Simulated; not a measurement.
**Bands by layer and vacuum level of trilayer HgI2**

Aim: the bands that angle-resolved photoemission would see on trilayer HgI2, and the vacuum level.

Program: an electronic-structure code. Level of theory: DFT, PBEsol, plane-wave PAW, default files, scalar-relativistic, in the first sound run; inputs show where later runs differ. Results are calculated unless marked as measured.

## 1. The starting structure

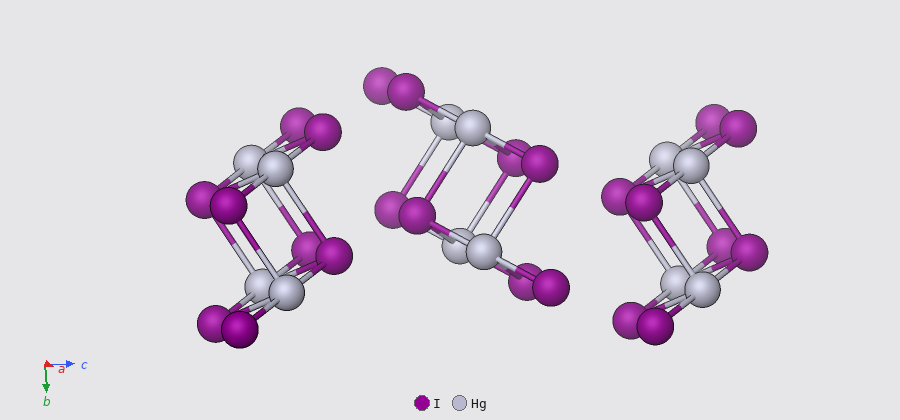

Start, viewed from the side, with the c axis across the page; iodine purple, mercury light grey. 2×2×1 cells are drawn.

The cell holds 9 atoms: 6 I and 3 Hg. Its edges and angles: a = 4.220 Å, b = 4.220 Å, c = 32.648 Å, α = 90.0°, β = 90.0°, γ = 62.2°. It derives from HgI2. How the cell was made: sheets cut from a layered crystal; 3 sheets. Regions: L1, 1 atom (1 I); L2, 1 atom (1 Hg); L3, 1 atom (1 I); mid, 1 atom (1 Hg); rest, 5 atoms (4 I and 1 Hg). Vacuum lies along c.

## 2. Layer-resolved bands, DOS and potential

The main run: bands along the zone's path, each state's share in the top and middle regions, the DOS and the planar potential.

input.yaml

```yaml
crystal:
  lattice:
    - [4.2185603555, 0.1072855745, 0.0]
    - [1.8699250478, 3.7830070028, 0.0]
    - [0.0, 0.0, 32.6476551]
  atoms:
    - { symbol: I, position: [0.372058214, 0.372058214, 0.7535880742] }
    - { symbol: Hg, position: [0.654288181, 0.654288181, 0.6990949964] }
    - { symbol: I, position: [0.9350566963, 0.9350566963, 0.6443255858] }
    - { symbol: I, position: [0.6313757348, 0.6313757348, 0.5547403875] }
    - { symbol: Hg, position: [0.3511091253, 0.3511091253, 0.4999849941] }
    - { symbol: I, position: [0.0693192974, 0.0693192974, 0.4455415245] }
    - { symbol: I, position: [0.3740380874, 0.3740380874, 0.3556837102] }
    - { symbol: Hg, position: [0.653494315, 0.653494315, 0.300782474] }
    - { symbol: I, position: [0.9353603488, 0.9353603488, 0.2463223143] }
kpoints:
  mp_grid: { grid: [8, 8, 1] }
scf:
  occupations: { method: fermi_dirac, width: 0.02 }
  n_extra_bands: 17
hamiltonian:
  xc: pbesol
  pseudopotentials: { kind: paw }
output:
  forces: true
  write_potential: true
  volumetric_format: []
  dos:
    projected: true
    de: 0.05
    e_range: [-30, 12]
    method: { smearing: { sigma: 0.12, scheme: gaussian } }
  eigenstates:
    kpoints:
      - [0.5, 0.0, 0.0]
      - [0.45833333, 0.0, 0.0]
      - [0.41666667, 0.0, 0.0]
      - [0.375, 0.0, 0.0]
      - [0.33333333, 0.0, 0.0]
      - [0.29166667, 0.0, 0.0]
      # [... 40 more points ...]
      - [0.04545455, -0.04545455, 0.0]
      - [0.02272727, -0.02272727, 0.0]
    e_range: [-8.0, 6.0]
    unfold:
      supercell_matrix: [[1, 0, 0], [0, 1, 0], [0, 0, 1]]
      layers:
        axis: 3
        edges: [0.123802, 0.328212, 0.418077, 0.581833, 0.67171, 0.876108]
```

Run with:

```bash
> dft run input.yaml --threads 8 --pin off --max-ram 20480MiB --backend cpu --events-out ev --progress --plain --runs-dir out
```

Numbers of over 12 decimals in the logs are rounded to 6 here.

Log:

```text
scf.n_extra_bands = 17 over 81 filled bands (N_el = 162.0): the run solves 98 bands
Engine: dft, aarch64-unknown-linux-gnu
Pseudopotentials: kind: paw
Pseudopotential: I, paw, valence charge 17, recommended cutoff 420 eV (normal), I.paw
Pseudopotential: Hg, paw, valence charge 20, recommended cutoff 420 eV (normal), Hg.paw
Functional definition: PBEsol
  exchange = pbesol_x
  correlation = pbesol_c
Crystal: 9 atoms, lattice volume = 514.469 Å³
Basis set: ecut = 420 eV, 9995 PW (Γ), exchange–correlation on 60×60×450 points (8 copies of the dense FFT grid, shifted against one another)
Bands: 98, of which v1, the nominal top of the filled ones, is band 81 counted from 1 (80 counted from 0)
Symmetry: 2 space group operations
Space group: Cm (ITA 8), of the structure as read, at distance tolerance 8.0e-5 Å
k-points: 21 of 64 (time reversal used)
Non-local potential: I, projectors of the file, l = 0: 2, l = 1: 2, l = 2: 2, l = 3: 2
Non-local potential: Hg, projectors of the file, l = 0: 3, l = 1: 2, l = 2: 2, l = 3: 1
PAW form: soft (Blöchl's): semilocal exchange-correlation on the pseudo side does not see the compensation charge
PAW frozen core: I, regenerated for the run's functional, and the local potential with it (the file was generated under x = pbe(κ = 0.804, μ = 0.219515), c = pbe(β = 0.066725))
PAW frozen core: Hg, regenerated for the run's functional, and the local potential with it (the file was generated under x = pbe(κ = 0.804, μ = 0.219515), c = pbe(β = 0.066725))
PAW one-centre angular grid: I, 590 points (default); XC on 64 Gauss nodes
PAW one-centre angular grid: Hg, 590 points (default); XC on 64 Gauss nodes
Initial density: superposition of atomic densities (neutral atoms: chi_scale 0, normalization atom), corrected by the library's trained network
Initial wavefunctions: pseudopotential atomic-orbital guess
Functional: x = pbesol(κ = 0.804, μ = 0.123457), c = pbesol(β = 0.046)
SCF iter   1: F=—  HF=-85599.943590 eV  |F-HF|=—  |Δ(HF+E_count)|=         —  Δρ=1.88e-3  dr2=2.03e-2  ethr=1.77e-3  ⟨swp⟩=10.4  Hψ=9764  notcnv=0  defer=86
preconditioner: auto → Resta (q_TF=auto, 2.250 Å⁻¹)  ε∞=2.9  [insulator: Δε(μ)=1.306 eV  Ē_g=10.613 eV  σ=0.020 eV  W_gap=1.00  n_scr=112 (ndim 8)  ℏωp=14.5 eV  f_vac=0.413  D(μ)=0.00/eV (n_scr^D=0)  ε∞_Penn≈2.9  vacuum switching on, ρ_ref=8.2e-3 e/Å³]
SCF iter   2: F=—  HF=-85599.942445 eV  |F-HF|=—  |Δ(HF+E_count)|=   1.14e-3  Δρ=1.04e-3  dr2=7.99e-3  ethr=1.25e-5  ⟨swp⟩=3.3  Hψ=4120  notcnv=0  defer=201
SCF iter   3: F=—  HF=-85599.941263 eV  |F-HF|=—  |Δ(HF+E_count)|=   1.18e-3  Δρ=4.06e-4  dr2=1.03e-3  ethr=4.93e-6  ⟨swp⟩=2.0  Hψ=2694  notcnv=0  defer=201
SCF iter   4: F=—  HF=-85599.941434 eV  |F-HF|=—  |Δ(HF+E_count)|=   1.70e-4  Δρ=1.29e-4  dr2=3.17e-4  ethr=6.36e-7  ⟨swp⟩=2.4  Hψ=2897  notcnv=0  defer=201
SCF iter   5: F=—  HF=-85599.941436 eV  |F-HF|=—  |Δ(HF+E_count)|=   2.49e-6  Δρ=6.47e-5  dr2=9.20e-5  ethr=1.96e-7  ⟨swp⟩=2.0  Hψ=2455  notcnv=0  defer=201
SCF iter   6: F=—  HF=-85599.940865 eV  |F-HF|=—  |Δ(HF+E_count)|=   5.71e-4  Δρ=2.98e-5  dr2=1.59e-5  ethr=5.68e-8  ⟨swp⟩=1.8  Hψ=2019  notcnv=0  defer=201
SCF iter   7: F=—  HF=-85599.940868 eV  |F-HF|=—  |Δ(HF+E_count)|=   2.67e-6  Δρ=1.11e-5  dr2=4.29e-6  ethr=9.79e-9  ⟨swp⟩=2.0  Hψ=2154  notcnv=0  defer=201
SCF iter   8: F=-85599.940868 eV  HF=-85599.940868 eV  |F-HF|=9.88e-8  |Δ(HF+E_count)|=   1.79e-7  Δρ=3.42e-6  dr2=8.91e-8  ethr=6.17e-11  ⟨swp⟩=19.8  Hψ=17881  notcnv=0
SCF 1 converged in 8 iterations: F = -85599.940868 eV  dr2 = 8.91e-8
  greatest PAW one-centre occupation: 1.000 electrons in one spin orbital (limit 2), on the Hg atom at site 4 (counted from 0), in its partial waves of l = 0
NSCF: frozen V_eff on 48 k-points
SCF converged after 8 iterations
Free energy (F): -85599.940868 eV
Harris-Foulkes:  -85599.940868 eV  (|F-HF|=9.88e-8)
Internal energy: -85599.940868 eV  (E = F + TS)
E sigma→0 (E₀):  -85599.940868 eV
Fermi energy:    2.792251 eV
--- Per-component energies (eV) ---
  E_band       = -4522.704736
  E_kinetic    = 2945.779552
  E_local      = -163455.285916  (includes V_loc(G=0)·N_el)
  E_nonlocal   = -303.247960
  E_hartree    = 80834.067304
  E_xc         = -1417.090065
  E_vxc        = -1551.878546  (∫ρ·V_xc dr)
  E_paw        = -57818.317957  (= ΣΔE_a)
  E_vpaw       = -3826.153497  (= ΣTr[D̂ρ^β])
  E_aug_tail   = 0.002818  (compensation charges beyond the density's cutoff)
  E_ewald      = 53610.692550
  E_core_change = 3.458806  (= ΣΔE_core)
  E_smearing   = -0.000000  (= −TS)
  E_closure    = -0.000000  (closes the sum)
  Σ components = -85599.940868   (vs F -85599.940868, Δ=0.00e0)
--- Forces (eV/Å), atoms counted from 1 ---
  atom   1  I     -0.00819796    -0.00523816     0.07364617
  atom   2  Hg     0.00977488     0.00624575     0.04827456
  atom   3  I      0.00344137     0.00219890     0.03313540
  atom   4  I     -0.00382844    -0.00244622    -0.00545012
  atom   5  Hg     0.00411914     0.00263196    -0.00342359
  atom   6  I     -0.00670316    -0.00428305     0.00389644
  atom   7  I      0.00810254     0.00517719    -0.02230959
  atom   8  Hg    -0.01308010    -0.00835765    -0.05241505
  atom   9  I      0.00637498     0.00407335    -0.07532724
  max |Σ_I F_I| component: 2.70e-5 eV/Å
--- Band table (eV; the first three rows and the last of 21) ---
  k-point 0: bands = [... 77 lower, 1.9000, 1.9220, 2.0643, 2.1750, 3.8902, 4.3989, 4.9819, 6.0222, ... 13 higher]
  k-point 1: bands = [... 77 lower, 1.7139, 1.8204, 1.9651, 2.1244, 4.2414, 4.5582, 4.8973, 6.4863, ... 13 higher]
  k-point 2: bands = [... 77 lower, 1.6051, 1.7222, 1.8358, 1.9973, 4.2494, 4.4393, 4.6583, 6.5486, ... 13 higher]
  k-point 20: bands = [... 77 lower, 1.5526, 1.5584, 1.7976, 1.8022, 3.4030, 3.6881, 3.8355, 6.5487, ... 13 higher]
```

It took 63 s on 8 threads of Arm Neoverse V2, shared host; peak memory 3.3 GiB.

Numbers from this step:

```yaml
free_energy: -85599.9409 eV
fermi_energy: 2.792 eV
symmetry_operations: 2
gap_on_the_k_mesh: 1.228 eV
zero_of_energy: valence-band maximum
share_of_occupied_states_in_no_projected_shell: 0.0092 of the occupied states in the window
```

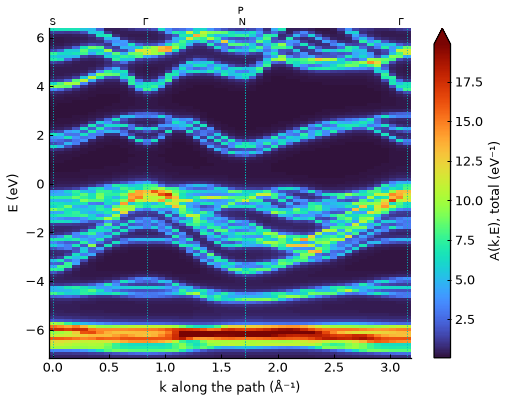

A(k,E), total over k along the path and E. Zero: valence-band maximum.

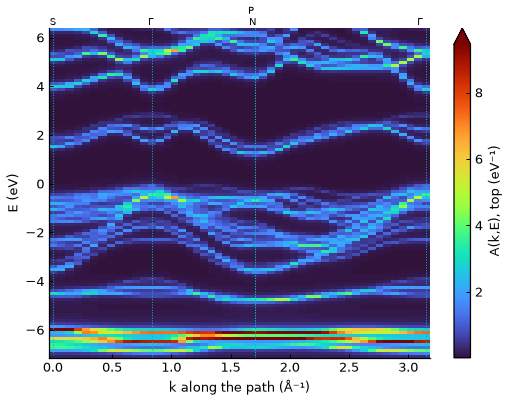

A(k,E), top over k along the path and E. Zero: valence-band maximum.

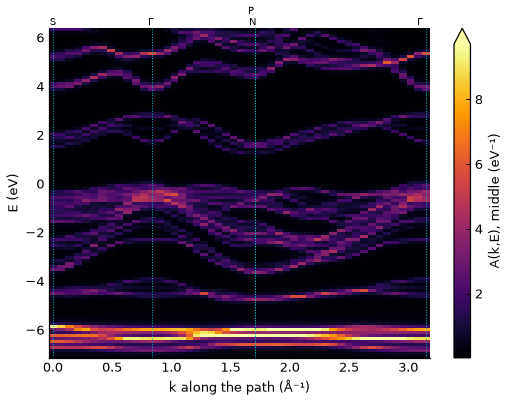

A(k,E), middle over k along the path and E. Zero: valence-band maximum.

Peaks of A(k,E) at the labelled points: for each region the eleven nearest the zero at most, each over 6 % of that point's highest, and the highest may be left out; weight and spread sum the levels within three half widths or 0.3 eV, so near peaks share levels. Peaks of the spectral function, the first 40 of 132 rows:

```tsv
point	weight on	E (eV)	A (1/eV)	weight near the peak	rms spread of levels (eV)
S	total	-1.52	7.283	3	0.117
S	total	-1.36	8.34	3	0.117
S	total	-1.24	8.342	5	0.201
S	total	-1.04	9.827	4	0.164
S	total	-1	9.778	4	0.164
S	total	-0.78	8.011	5	0.2
S	total	-0.62	8.791	4	0.151
S	total	-0.52	8.611	4	0.151
S	total	-0.38	7.3	3	0.105
S	total	1.54	6.654	2	0.149
S	total	1.84	6.982	2	0.096
S	top	-3.54	2.398	0.532	0.047
S	top	-3.46	1.786	0.592	0.108
S	top	-2.56	1.738	0.614	0.108
S	top	-2.34	2.499	0.67	0.116
S	top	-1.52	1.709	0.623	0.086
S	top	-1.36	2.626	0.623	0.086
S	top	-1.04	2.356	0.794	0.135
S	top	-0.78	2.772	1.129	0.199
S	top	-0.52	1.961	0.776	0.13
S	top	1.54	2.717	0.661	0.144
S	top	1.84	1.633	0.271	0.059
S	middle	-1.52	2.939	0.997	0.129
S	middle	-1.36	1.902	0.997	0.129
S	middle	-1.24	2.849	1.405	0.206
S	middle	-0.98	2.329	1.109	0.183
S	middle	-0.78	2.527	1.342	0.184
S	middle	-0.62	2.959	1.24	0.152
S	middle	-0.54	2.339	1.24	0.152
S	middle	-0.38	2.203	0.917	0.109
S	middle	1.54	1.685	0.562	0.148
S	middle	1.84	2.174	0.641	0.096
S	middle	2.02	2.194	0.641	0.096
Γ	total	-1.48	6.898	2	0.128
Γ	total	-0.98	8.175	3	0.111
Γ	total	-0.86	8.938	5	0.143
Γ	total	-0.62	14.69	7	0.164
Γ	total	-0.48	11.89	8	0.161
Γ	total	-0.4	13.37	8	0.17
Γ	total	-0.36	13.71	8	0.17
```

The DOS has structure finer than the step of the table below, so its rows give means over 2 eV, whole bins alone (the curve runs from -14.7 to 6.94 eV). Peaks (eV: height): total -12.0: 20.0, -6.1: 38.6, -4.5: 13.0, -1.1: 13.2; I 5p -4.5: 5.65, -2.4: 9.31, -1.1: 12.3, 2.0: 3.72; Hg 5d -6.1: 37.3; I 5s -12.0: 19.0; Hg 6s -4.5: 5.34, 2.0: 3.10.

* holds the states left over by the projection beside any projected weight of its own. DOS against E, zero at the valence-band maximum; means over each step; values in states/eV/cell:

```tsv
E (eV)	total	I 5p	Hg 5d	I 5s	Hg 6s	Hg 6p*
-12	6.00	0.0552	0.163	5.57	0.192	0.00728
-10	0	0	0	0	0	0
-8	0.0244	0.00306	0.0204	7.8e-4	8.1e-5	1.1e-4
-6	15.0	0.802	13.9	0.183	0.0793	0.0275
-4	4.37	2.57	0.386	0.127	1.23	0.0521
-2	8.41	7.83	0.238	0.0385	0.0715	0.230
0	5.22	4.85	0.237	0.00938	0.0687	0.0583
2	3.00	1.49	0.0447	0.0507	1.23	0.181
4	2.53	0.0738	0.00140	0.00259	0.0247	2.43
```

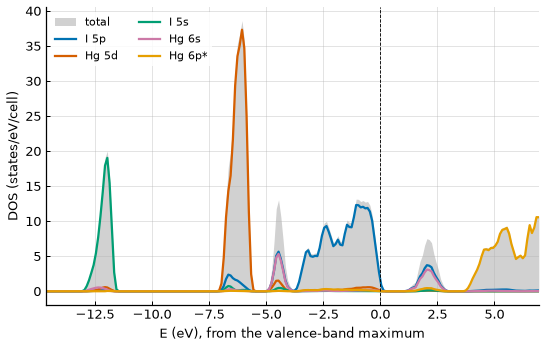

DOS, plotted against E.

This run's widths, added to any smearing of the DOS itself: Gaussian 0.45 eV, Lorentzian 0.05 eV plus 0.05 an eV of depth. The intensity by binding energy, zero at the valence-band maximum; values in % of the maximum within 13 eV:

```tsv
binding energy (eV)	21.2 eV	40.8 eV	100 eV	1486.7 eV	8047.8 eV
0	15.0	1.97	1.21	4.10	5.95
2	60.6	7.64	3.85	12.0	14.8
4	11.4	3.31	3.02	5.18	7.96
6	41.9	81.2	81.3	85.2	88.8
8	1.87	2.98	3.09	3.06	3.21
10	0.409	0.661	1.09	1.14	1.91
12	-	2.98	15.3	15.8	35.8
14	-	0.267	0.859	0.935	1.94
```

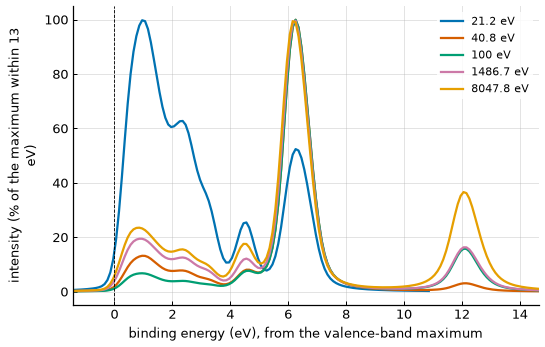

Intensity against binding energy.

Maxima picked by a test of local sharpness, so broad peaks and shoulders can be missing; peaks within 0.45 eV of a curve's cut are left out. Valence peaks, by row:

```tsv
photon energy (eV)	binding energy (eV)	height (% of the maximum within 13 eV)	main shell	its share (%)
21.2	6.283	52.59	Hg 5d	83.07
21.2	4.533	25.68	I 5p	87.28
21.2	2.333	62.89	I 5p	98.67
21.2	0.9827	100	I 5p	98.72
40.8	6.233	100	Hg 5d	99.1
40.8	4.583	8.142	Hg 5d	72.12
40.8	0.9827	13.24	I 5p	81.26
100	12.08	15.89	I 5s	92.27
100	6.233	100	Hg 5d	99.21
100	4.633	7.731	Hg 5d	77.36
100	0.9327	6.786	I 5p	61.98
1487	12.08	16.41	I 5s	91.44
1487	6.233	100	Hg 5d	97.87
1487	4.533	12.19	Hg 5d	47.76
1487	2.333	12.59	I 5p	87.98
1487	0.8827	19.51	I 5p	86.53
8048	12.08	36.74	I 5s	95.25
8048	6.183	100	Hg 5d	96.71
8048	4.483	17.74	Hg 5d	32.14
8048	2.333	15.59	I 5p	87.64
8048	0.8327	23.56	I 5p	87.35
```

From the valence-band maximum. Planar mean, electrostatic potential against z:

```tsv
z (Å)	planar mean, electrostatic potential (eV)
0	5.82
2	5.85
4	5.88
6	5.78
8	0.0391
10	-4.86
12	-0.275
14	-0.116
16	-4.41
18	-0.286
20	3.13
22	-1.32
24	-1.28
26	4.92
28	5.75
30	5.78
32	5.81
```

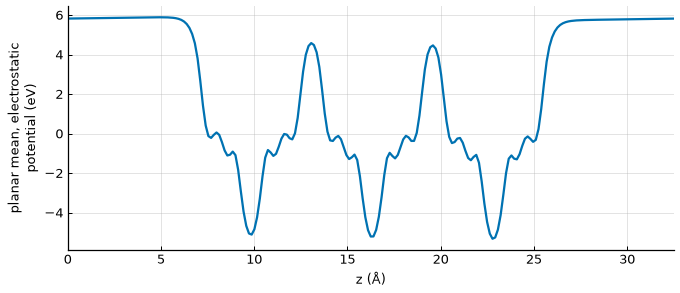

Planar mean, electrostatic potential, plotted against z.

Sums over each group's atoms; left-over states aren't shared out by site. Site centres, by row:

```tsv
group	element	shell	occupied states	centre of occupied part (eV)	centre up to the window's top (eV)
layer 1	I	5s	1.978	-11.74	-11.6
layer 1	I	5p	5.382	-2.082	-1.654
layer 2	Hg	6s	1.091	-5.317	-2.033
layer 2	Hg	5d	9.953	-6.172	-6.144
layer 3	I	5s	1.978	-11.79	-11.66
layer 3	I	5p	5.356	-2.215	-1.758
middle	Hg	6s	1.107	-5.145	-1.94
middle	Hg	5d	9.951	-6.079	-6.049
other layers	I	5s	7.915	-11.63	-11.5
other layers	I	5p	21.48	-2.037	-1.599
other layers	Hg	6s	1.095	-5.088	-1.839
other layers	Hg	5d	9.952	-5.967	-5.939
```

Broadened DOS, unweighted empty DOS against E, zero at the valence-band maximum; read off at these points:

```tsv
E (eV)	broadened DOS, unweighted empty DOS (states/eV/cell)
0.50	6.6e-4
1.00	0.136
1.50	1.93
2.00	5.98
2.14	6.19
2.50	3.60
3.00	0.345
3.50	0.0898
4.00	1.70
4.50	5.17
5.00	7.04
5.50	8.32
6.00	5.65
```

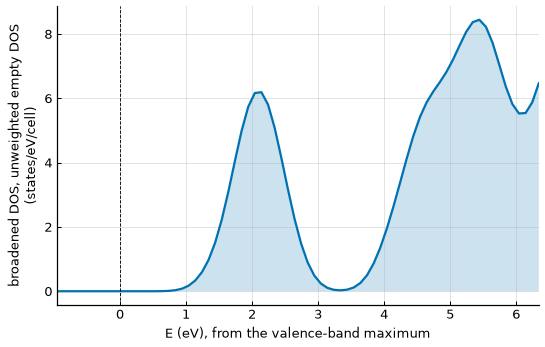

Broadened DOS, unweighted empty DOS against E.

Recipe: projected DOS times atomic cross section and asymmetry factor (linear light, 10° from the polarisation), occupied states only, Fermi edge at 300 K, a Lorentzian width of 0.05 eV growing by 0.05 eV per eV of binding energy, and a resolution of 0.45 eV. Each atom is damped by exp[−depth/(λ cos θ)], θ = 75° from the normal, λ from the universal curve. Curves are cut 10 eV under the photon energy, above any shell that the free atom's threshold puts out of reach, or at the lower edge of the window: 10.9 eV at 21.2 eV, 14.7 eV at 40.8 eV, 14.7 eV at 100 eV, 14.7 eV at 1486.7 eV and 14.7 eV at 8047.8 eV. A star in tables and legends marks shells that hold the states left over by the projection (0.9 % of the filled ones), a stand-in for orbitals that the files don't project on. Matrix elements of the solid and inelastic losses aren't modelled, nor non-dipole terms, which matter above 3 keV.

How the area divides among the shells (%):

```tsv
shell	21.2 eV	40.8 eV	100 eV	1486.7 eV	8047.8 eV
I 5s	0.0	1.8	13.6	11.7	22.4
I 5p	81.5	16.8	6.5	23.0	23.1
Hg 6s	0.2	0.0	0.3	1.0	2.8
Hg 5d	18.1	81.4	79.5	64.2	51.5
```

Regions along c: top from 21.9 to 28.6 Å, middle from 13.6 to 19.0 Å.

The largest force component on a free atom is 0.075 eV/Å, so the geometry isn't quite at rest for these settings.

(Continued in part 2 of 2.)

[Logs are printed without paths, hosts, clocks, repeated set-up lines and the standing remarks that a program may print on its own settings, such as how far it seeks lower states.]

[Hosts, paths, dates, database ids (printed as entryN), source tags and the programs' standing remarks are cut or masked in the printed files.]

[Maps of the electrostatic potential energy from the program leave out the sawtooth potential of an applied field or a dipole correction, so their vacuum need not be flat; work functions include it.]
